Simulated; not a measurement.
# YbAl3 (Pm-3m): converging λ and the resistivity

Wanted: the sensitivity of the electron–phonon results for YbAl3 (Pm-3m) to each numerical setting, wrong inputs included.

Program: an electronic-structure code. Level of theory: DFT PBEsol, scalar-relativistic, plane waves, PAW. Results are calculated unless marked as measured.

The experiments to compare with:

For YbAl3 (earlier work on bulk material), “Terahertz Electrodynamics of Mixed-Valent YbAl3 and LuAl3 Thin Films” (2020, arxiv:2012.02881) quotes earlier work: Sommerfeld coefficient γ (electronic specific heat coefficient, unit as printed) 40 mJ/(mol K²).

## (1) The starting structure

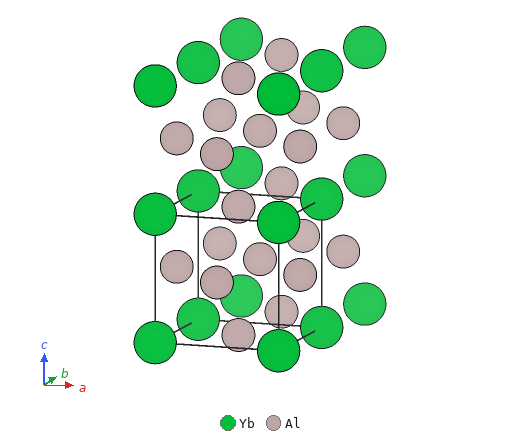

The starting structure, seen slightly off an axis (ytterbium green, aluminium light grey). 1×2×2 cells are drawn. Some periodic images of atoms are drawn too.

## (2) Relaxing cell and atoms

Lattice constant and positions set the bands and the force constants, so the cell is relaxed first.

File input.yaml:

```yaml
crystal:
  lattice:
    - [4.2921, 0.0, 0.0]
    - [0.0, 4.2921, 0.0]
    - [0.0, 0.0, 4.2921]
  atoms:
    - { symbol: Yb, position: [0.0, 0.0, 0.0] }
    - { symbol: Al, position: [0.0, 0.5, 0.5] }
    - { symbol: Al, position: [0.5, 0.5, 0.0] }
    - { symbol: Al, position: [0.5, 0.0, 0.5] }
kpoints:
  mp_grid: { grid: [8, 8, 8] }
hamiltonian:
  xc: pbesol
scf:
  occupations: { method: gaussian, width: 0.1 }
output:
  forces: true
  stress: true
  eigenvalues: true
relax:
  adjacent_minimum: "off"
  f_tol: 0.005
  max_steps: 80
  cell: { stress_tol: 0.05 }
```

Launch:

```console
$ dft run input.yaml --threads 8 --pin off --max-ram 16384MiB --backend cpu --events-out ev --progress --plain --runs-dir out
```

Numbers of over 12 decimals in the logs are rounded to 6 here.

Log:

```text
[the first part of the log is left out]
  E_aug_tail   = -0.000005  (compensation charges beyond the density's cutoff)
  E_ewald      = -3434.999577
  E_core_change = 1.186611  (= ΣΔE_core)
  E_smearing   = -0.009984  (= −TS)
  E_closure    = -0.000000  (closes the sum)
  Σ components = -15251.660626   (vs F -15251.660626, Δ=0.00e0)
--- Forces (eV/Å), atoms counted from 1 ---
  atom   1  Yb    -0.00000000    -0.00000000     0.00000000
  atom   2  Al     0.00000000     0.00000000     0.00000000
  atom   3  Al    -0.00000000    -0.00000000     0.00000000
  atom   4  Al     0.00000000     0.00000000     0.00000000
  max |Σ_I F_I| component: 3.86e-31 eV/Å
--- Stress (GPa, compression-positive) ---
       -0.037434       0.000000       0.000000
        0.000000      -0.037434      -0.000000
        0.000000      -0.000000      -0.037434
  P = ⅓ Tr σ = -0.0374 GPa (-0.374 kbar)
--- Band table (eV; the first three rows and the last of 35) ---
  k-point 0: bands = ["-40.7402", "-13.0552", "-13.0552", "-13.0552", "0.8472", "7.9058", "7.9058", "8.9225", "8.9225", "8.9225", "9.7549", "9.7549", "9.7549", "9.8294", "10.0787", "10.0787", "10.0787", "11.9096", "13.0150", "13.0150", "13.0150"]
  k-point 1: bands = ["-40.7401", "-13.0676", "-13.0542", "-13.0542", "1.0018", "7.0592", "8.0208", "8.9314", "8.9314", "9.3243", "9.7498", "9.7555", "9.7555", "9.8262", "10.0485", "10.0485", "10.1435", "12.5931", "12.7275", "12.7275", "13.0980"]
  k-point 2: bands = ["-40.7396", "-13.0973", "-13.0518", "-13.0518", "1.4550", "5.7032", "8.3537", "8.9498", "8.9498", "9.6612", "9.7289", "9.7545", "9.7545", "9.8187", "9.9664", "9.9664", "10.5877", "12.3351", "12.3351", "12.9728", "13.3204"]
  k-point 34: bands = ["-40.7369", "-13.1138", "-13.1138", "-13.1138", "5.7433", "5.7433", "5.7433", "6.2809", "8.3022", "8.3022", "8.3022", "9.8253", "9.8253", "9.8253", "9.8628", "9.8628", "9.8628", "9.8983", "11.5608", "15.6250", "15.6250"]
--- Relaxed structure (4 steps of the walk, 4 accepted, 1 SCFs on fresh bases) ---
  F+E_penalty+E_count = -15251.66062614 eV   max|allowed force component| = 3.965e-31 eV/Å   (the final SCF, on the basis selected at the relaxed cell)
  cell:  # Å, volume = 73.0059 Å³
    - [4.179452, 0, 0]
    - [0, 4.179452, 0.0]
    - [0, 0.0, 4.179452]
  atoms:
    - { symbol: Yb, position: [0, 0, 0] }
    - { symbol: Al, position: [0, 0.5, 0.5] }
    - { symbol: Al, position: [0.5, 0.5, 0] }
    - { symbol: Al, position: [0.5, 0, 0.5] }
```

Wall time 3.1 s (8 threads of Arm Neoverse V2, shared host); peak memory 0.47 GiB.

The steps of the relaxation:

```
step  energy less that of the first step (eV)  largest force component (eV/Å)  pressure (GPa)  volume (Å³)
   1                                   0.0000                          0.0000           -5.13        79.07
   2                                  -0.0768                          0.0000            3.40        70.07
   3                                  -0.1053                          0.0000           -0.42        73.40
   4                                  -0.1060                          0.0000           -0.01        73.01
   5                                  -0.1049                          0.0000           -0.04        73.01
```

The log counts 1 steps on a newly chosen plane-wave basis, not all of them marked here; energy and pressure can jump at such steps.

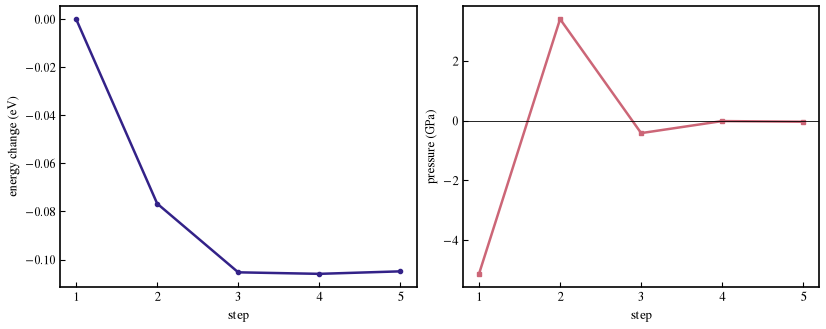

Energy and pressure along the relaxation.

```
conventional cell, symmetrised  before  after  change
                         a (Å)   4.292  4.179  -2.6 %
                         b (Å)   4.292  4.179  -2.6 %
                         c (Å)   4.292  4.179  -2.6 %
              volume (Å³/atom)   19.77  18.25  -7.7 %
```

This step gave:

```yaml
pressure: -0.03743 GPa
volume_per_atom: 18.25 Å³
metallic_on_mesh: yes
gap_on_the_k_mesh: 0 eV
```

The largest force is now zero by symmetry and the largest stress component 0.037 GPa, small enough for phonons.

## (3) Resistivity: k mesh 6×6×6

The k mesh carries the ground state and the response; it alone departs from the middle rung (q 2×2×2, k 4×4×4, scattering 8×8×8, Methfessel–Paxton 0.2 eV or Gaussian 0.15 eV for a magnet, default cutoff).

File input.yaml:

```yaml
crystal:
  lattice:
    - [4.1794522248, 0.0, 0.0]
    - [0.0, 4.1794522248, 0.0]
    - [0.0, 0.0, 4.1794522248]
  atoms:
    - { symbol: Yb, position: [0.0, 0.0, 0.0] }
    - { symbol: Al, position: [0.0, 0.5, 0.5] }
    - { symbol: Al, position: [0.5, 0.5, 0.0] }
    - { symbol: Al, position: [0.5, 0.0, 0.5] }
kpoints:
  mp_grid: { grid: [6, 6, 6] }
hamiltonian:
  xc: pbesol
scf:
  occupations: { method: methfessel_paxton, width: 0.2 }
output:
  eigenvalues: true
phonons:
  method: dfpt
  qmesh: [2, 2, 2]
  temperatures: { t_max: 1000, t_step: 50 }
  qpath:
    path:
      - [[0.0, 0.0, 0.0], [0.0, 0.5, 0.0], [0.5, 0.5, 0.0], [0.0, 0.0, 0.0], [0.5, 0.5, 0.5], [0.0, 0.5, 0.0]]
      - [[0.5, 0.5, 0.5], [0.5, 0.5, 0.0]]
    npoints: 10
  electrical_resistivity:
    mesh: [8, 8, 8]
    temperatures: [20.0, 50.0, 80.0, 100.0, 150.0, 200.0, 273.0, 300.0, 400.0, 500.0, 600.0, 800.0]
  superconductivity: { mesh: [8, 8, 8], eliashberg_equations: false }
  electron_occupations: "off"
```

Log:

```text
[...]
Crystal: 4 atoms, lattice volume = 73.006 Å³
Basis set: ecut = 420 eV, 1365 PW (Γ), exchange–correlation on 60×60×60 points (8 copies of the dense FFT grid, shifted against one another)
Bands: 21, of which v1, the nominal top of the filled ones, is band 17 counted from 1 (16 counted from 0)
Symmetry: 48 space group operations
k-points: 20 of 216
[...]
SCF iter   1: F=—  HF=-15252.669308 eV  |F-HF|=—  |Δ(HF+E_count)|=         —  Δρ=1.74e-1  dr2=1.91e1  ethr=3.10e-3  ⟨swp⟩=5.8  Hψ=2129  notcnv=0
[...]
SCF iter  12: F=-15251.635987 eV  HF=-15251.635987 eV  |F-HF|=5.46e-12  |Δ(HF+E_count)|=  1.82e-11  S|Δr|=    0.00e0  Δρ=4.03e-8  dr2=1.44e-12  ethr=1.00e-12  ⟨swp⟩=6.5  Hψ=2458  notcnv=0
SCF 1 converged in 12 iterations: F = -15251.635987 eV  dr2 = 1.44e-12
[...]
phonons: the bands overlap, so this run is a metal and interpolates without the dipole-dipole term. If the crystal is really an insulator or semiconductor, its LO-TO splitting is missing
NSCF: frozen V_eff on 20 k-points
WARN: eigensolver did not converge in 5 slots of this pass, the one above among them; of largest residual over every band (k=5): 1 band(s) unlocked (lowest unlocked band 20, counted from 0; max residual 2.86e-2 eV among the unlocked bands, 2.86e-2 eV over every band); of lowest unlocked band (k=5): band 20
[...]
DFPT response loops at q = (0, 0, 0) (fractional): preconditioner auto → Kerker (q_TF=auto, 2.390 Å⁻¹) (partly filled bands, converged f_vac=0.000); β = 1.00, the filter's whole step (`scf.mixing.beta` (0.50) is not read by the response loops under this deck's `scf.mixing.preconditioner`; to damp them name `kerker` or `kerker_dos`, under which they read `scf.mixing.beta`, and type it under 1.00, their step now; both keys bind the ground state too); Broyden in place of MSR1
[...]
SCF iter   1: F=—  HF=-15252.669308 eV  |F-HF|=—  |Δ(HF+E_count)|=         —  Δρ=1.74e-1  dr2=1.91e1  ethr=3.10e-3  ⟨swp⟩=5.8  Hψ=2129  notcnv=0
[...]
SCF iter  12: F=-15251.635987 eV  HF=-15251.635987 eV  |F-HF|=5.46e-12  |Δ(HF+E_count)|=  1.82e-11  S|Δr|=    0.00e0  Δρ=4.03e-8  dr2=1.44e-12  ethr=1.00e-12  ⟨swp⟩=3.0  Hψ=1491  notcnv=0
SCF 2 converged in 12 iterations: F = -15251.635987 eV  dr2 = 1.44e-12
[...]
SCF converged after 12 iterations
Stability not checked: this state was not tested for a lower state beside it, because cold or Methfessel-Paxton smearing, or corrected tetrahedra, fill the levels in a way that the test cannot read (fill_not_monotonic; see scf.lower_state_search)
Free energy (F): -15251.635987 eV
[...]
Internal energy: -15251.742853 eV  (E = F + TS)
E sigma→0 (E₀):  -15251.662704 eV
Entropy (-TS):   0.106866 eV (26.716 meV/atom)
Fermi energy:    10.184720 eV
[...]
--- Band table (eV; the first three rows and the last of 20) ---
  k-point 0: bands = [... 13 lower, 9.9431, 10.1686, 10.1686, 10.1686, 11.9088, 13.0282, 13.0282, 13.0282]
  k-point 1: bands = [... 13 lower, 9.9373, 10.1180, 10.1180, 10.2887, 12.5912, 12.5912, 13.0240, 13.1737]
  k-point 2: bands = [... 13 lower, 9.9265, 10.0061, 10.0061, 11.1950, 12.1866, 12.1913, 12.1913, 13.5193]
  k-point 19: bands = [... 13 lower, 9.9364, 9.9667, 9.9667, 9.9667, 10.0111, 11.5692, 15.6496, 15.6496]
--- Phonons (Γ-DFPT): 3 representative perturbations + reference (Σ response iterations 12) ---
  ASR residual: 2.091e-5 → 0.000e0 eV/Å²; symmetrization residual: 1.762e-7 eV/Å²
  ASR residual per site (eV/Å²): 2.09e-5 1.30e-5 1.30e-5 1.30e-5
  Γ frequencies (cm⁻¹): 0.00 0.00 0.00 181.15 181.15 181.15 240.11 240.11 240.11 269.07 269.07 269.07
--- Phonons (arbitrary-q DFPT): 4 irreducible q on the 2×2×2 mesh ---
  q = [0.0000, 0.0000, 0.0000] (star 1, of the zone-centre solve; hermiticity 3.63e-8, symmetrization 6.17e-12): -0.00 0.00 0.00 181.15 181.15 181.15 240.11 240.11 240.11 269.07 269.07 269.07
  q = [0.0000, 0.0000, -0.5000] (star 3, 7 solved perturbations in 400 linear systems a pass and spin channel, the states on 64 of 216 k-point pairs; hermiticity 4.95e-8, symmetrization 1.12e-12): 106.57 106.57 127.43 170.69 170.69 205.11 242.84 255.31 255.31 259.52 259.52 261.61
[...]
sum rule: each row above includes the acoustic sum rule's correction from the zone centre's row sums; it moved no ω² by more than (0.36 cm⁻¹)²
  mesh force constants: q→R imaginary residual 1.11e-17; ASR residual 2.091e-5 → 0.000e0 eV/Å²; symmetrization residual 7.105e-15 eV/Å²
  interpolated dispersion: 62 rows × 12 modes
  density of states and harmonic sums: on the 16×16×16 q-mesh, interpolated from the force constants of a 2×2×2 supercell (no non-analytic term)
  largest difference from the sums on the solved wave vectors: F 8.20e-2 eV, S 1.14e-4 and C_V 3.23e-5 eV/K
  zero-point energy: 0.148071 eV/cell   skipped modes (ω ≤ 0): 3   left out of the sums: 6.10e-5 of the cell's modes: C_V's classical limit lies that fraction below 3 k_B per atom; for a crystal, a wire or a layer, F and S can be off by more, and a phonons.interpolated_qmesh denser along its periods is the remedy for the sampling
--- Electrical resistivity: potentials and phonons of a 2×2×2 supercell ---
  scattering by harmonic phonons alone, with no dipole-dipole term; scattering by other electrons, impurities, surfaces and spin disorder is left out, and so is spin–orbit coupling
  the resistivity is that of a variational response, whose dependence on the energy is improved iteratively
  at the Fermi level of each mesh (of a tensor a third of its trace):
           mesh   spin    states/(eV spin)  plasma energy (eV)         λ      λ_tr    ħω_log (meV)
          8×8×8                     0.9243              4.4298    0.1258    0.1592          20.799
          4×4×4                    28.5630              3.2811    5.8920    7.6531          28.333
  resistivity on the deck's mesh, µΩ·cm:
     T (K)       trace/3  mesh converged            xx            yy            zz    lowest order   relaxation time
     20.00     7.1719e-3              no     7.1719e-3     7.1719e-3     7.1719e-3       2.5319e-2         8.5421e-3
     50.00     3.5087e-1             yes     3.5087e-1     3.5087e-1     3.5087e-1       5.7374e-1         3.3442e-1
     80.00      1.2082e0              no      1.2082e0      1.2082e0      1.2082e0        1.6355e0          1.1243e0
    100.00      1.9470e0              no      1.9470e0      1.9470e0      1.9470e0        2.4746e0          1.8243e0
    150.00      3.9707e0              no      3.9707e0      3.9707e0      3.9707e0        4.6306e0          3.7789e0
    200.00      5.9177e0              no      5.9177e0      5.9177e0      5.9177e0        6.6936e0          5.6724e0
    273.00      8.6305e0              no      8.6305e0      8.6305e0      8.6305e0        9.5486e0          8.3089e0
    300.00      9.5791e0              no      9.5791e0      9.5791e0      9.5791e0        1.0577e1          9.2292e0
    400.00      1.3057e1              no      1.3057e1      1.3057e1      1.3057e1        1.4338e1          1.2602e1
    500.00      1.6515e1              no      1.6515e1      1.6515e1      1.6515e1        1.8083e1          1.5963e1
    600.00      1.9914e1              no      1.9914e1      1.9914e1      1.9914e1        2.1798e1          1.9279e1
    800.00      2.6605e1              no      2.6605e1      2.6605e1      2.6605e1        2.9053e1          2.5844e1
  mean free path at 20 K (of a tensor a third of its trace): 32404 nm by what each carries, 21048 by the Fermi surface alone
  Hall coefficient in a weak field at 20 K (a third of the trace): -8.110e-10 m³/C (how far it moves between the two finest meshes is not known); by each state's relaxation time: -7.370e-10 m³/C; by a constant relaxation time: -2.235e-10 m³/C
[...]
the resistivity times a path that all electrons share, by the Fermi surface of the deck's mesh alone (a third of the trace): 1.510e-15 Ω·m²
  not converged in the mesh (λ; λ_tr; the resistivity at 20 K by 34.38 %; the resistivity at 80 K by 23.21 %; the resistivity at 100 K by 34.09 %; the resistivity at 150 K by 46.91 %; the resistivity at 200 K by 47.47 %; the resistivity at 273 K by 56.99 %; the resistivity at 300 K by 53.36 %; the resistivity at 400 K by 54.48 %; the resistivity at 500 K by 55.72 %; the resistivity at 600 K by 51.99 %; the resistivit [...]
  vibrations of 8 cells: unjudged by the run; compare a larger repeat
  the changes of the potential over all sites missed a rigid shift's by 0.00 % (the site terms' by 0.00 %)
  between the force constants' wavevectors the phonons are obtained by Fourier interpolation alone: phonons.electron_occupations is off
--- Superconductivity: potentials and phonons of a 2×2×2 supercell ---
  pairing by harmonic phonons, in the closed forms alone; spin fluctuations are left out, and so is spin–orbit coupling
           mesh         λ    ħω_log (meV)  μ* declared at (meV)
          8×8×8    0.1258          20.799               24.487
          4×4×4    5.8920          28.333               28.620
  λ by the species' shares of the modes' patterns: Yb 0.0415, Al 0.0843
  transition temperature on the deck's mesh (K), isotropic and anisotropic, restricted to the Fermi surface (FSR) and over the full bandwidth (FBW), and the last with the density of states resolved in a narrower window:
        μ*   McMillan   Allen–Dynes      iso. FSR      iso. FBW    aniso. FSR    aniso. FBW  narrow window
      0.08      0.000         0.000             -             -             -             -              -
      0.10      0.000         0.000             -             -             -             -              -
      0.12          -             -             -             -             -             -              -
      0.13          -             -             -             -             -             -              -
      0.14          -             -             -             -             -             -              -
      0.16          -             -             -             -             -             -              -
      0.20          -             -             -             -             -             -              -
  not judged without the Eliashberg equations: between neighbouring meshes, the two finest first, λ moves by 4582.58 %
  vibrations of 8 cells: unjudged by the run; compare a larger repeat
[...]
```

Run time: 56 s. Hardware: 8 threads; peak memory 1.3 GiB; 6 min of CPU time.

In the SCF lines HF is the Harris–Foulkes energy and dr2 the Hartree energy of the density residual, in eV; the loop may stop once dr2 is under the threshold and the program's other checks hold. Hψ counts applications of the Hamiltonian.

This step gave:

* zero point energy: 0.1481 eV/cell
* share of imaginary modes in the plain interpolation between solved wavevectors: 0
* highest frequency, solved or plainly interpolated: 288.4 cm⁻¹
* Debye temperature (second moment): 390 K
* resistivity at 300 K: 9.579 μΩ cm
* coupling constant λ: 0.1258
* density of states at the Fermi level: 0.9243 states/eV a spin and cell
* log mean phonon energy ħω_log: 20.8 meV
* transport coupling constant λ_tr: 0.1592, 0.1592, 0.1592 (xx, yy, zz)
* Drude plasma energy: 4.43, 4.43, 4.43 eV (xx, yy, zz)
* resistivity times mean free path: 15.1, 15.1, 15.1 × 10⁻¹⁶ Ω m² (xx, yy, zz)
* second-moment phonon energy ħω₂: 24.49 meV

Solved on the 2×2×2 mesh alone; all other wavevectors are interpolated. The phonon branches at the labelled points (cm⁻¹):

```
    point  branch 1  branch 2  branch 3  branch 4  branch 9  branch 10  branch 11  branch 12
        Γ         0         0         0       181       240        269        269        269
        X       107       107       127       171       255        260        260        262
        M       109       109       131       144       247        265        265        280
        Γ         0         0         0       181       240        269        269        269
        R        84        84        84       122       256        288        288        288
        X       107       107       127       171       255        260        260        262
jump to R        84        84        84       122       256        288        288        288
        M       109       109       131       144       247        265        265        280
```

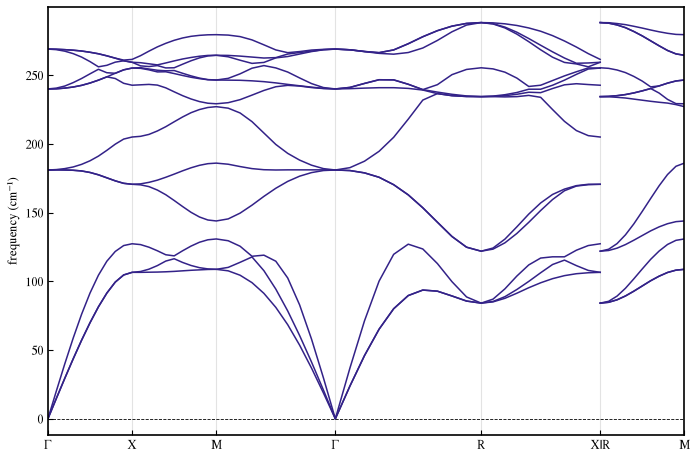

Phonon branches along the path.

The Eliashberg function α²F has structure finer than the step of the table below, so its rows give means over 2.5 meV, whole bins alone (the curve runs from 0.14 to 35.6 meV). Peaks (meV: height): α²F 12.15: 0.0858, 14.95: 0.0729, 21.65: 0.0539, 28.08: 0.0811, 30.32: 0.208, 32.83: 0.262; α²F tr 12.15: 0.136, 14.95: 0.106, 21.65: 0.0651, 28.08: 0.110, 29.48: 0.119, 30.32: 0.241, 32.83: 0.271.

Table of Eliashberg function α²F by phonon energy; means over each step:

```
phonon energy (meV)      α²F   α²F tr
                2.5   4.3e-5   2.7e-5
                5.0  0.00103   5.5e-4
                7.5  0.00363  0.00248
               10.0   0.0129   0.0151
               12.5   0.0598   0.0949
               15.0   0.0323   0.0494
               17.5   0.0102   0.0140
               20.0   0.0230   0.0288
               22.5   0.0280   0.0305
               25.0   0.0353   0.0370
               27.5   0.0676   0.0871
               30.0    0.104    0.126
               32.5    0.143    0.156
```

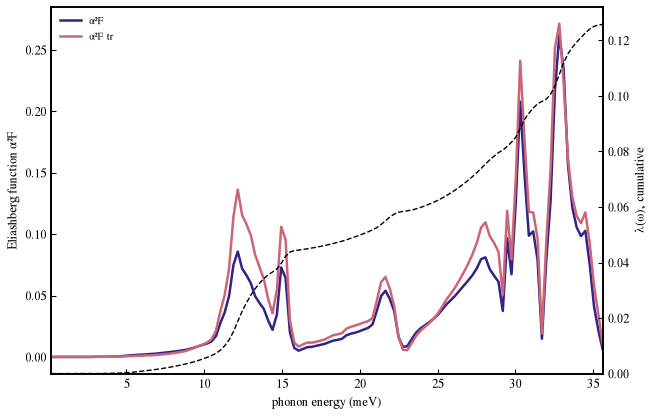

Eliashberg function α²F, plotted against phonon energy. The dashed line is the running λ.

Phonon-limited, linearised Boltzmann equation on a 8x8x8 mesh. Resistivity, along x against temperature:

```
temperature (K)  resistivity, along x (μΩ cm)
             20                       0.00717
             50                         0.351
             80                          1.21
            100                          1.95
            150                          3.97
            200                          5.92
            273                          8.63
            300                          9.58
            400                          13.1
            500                          16.5
            600                          19.9
            800                          26.6
```

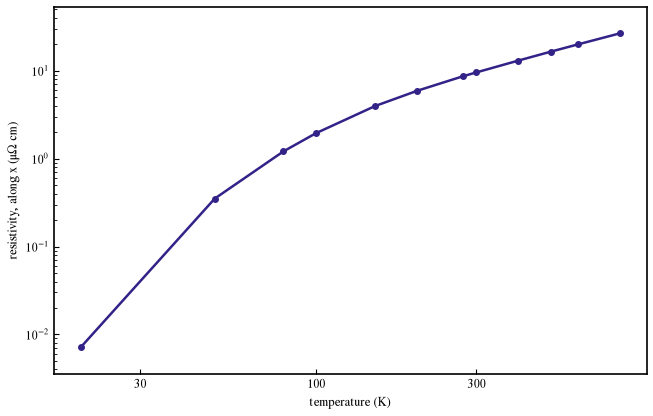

Resistivity, along x against temperature.

(Continued in part 2 of 7.)

[Logs are printed without paths, hosts, clocks, repeated set-up lines and the standing remarks that a program may print on its own settings, such as how far it seeks lower states.]

[Hosts, paths, dates, database ids (printed as entryN), source tags and the programs' standing remarks are cut or masked in the printed files.]
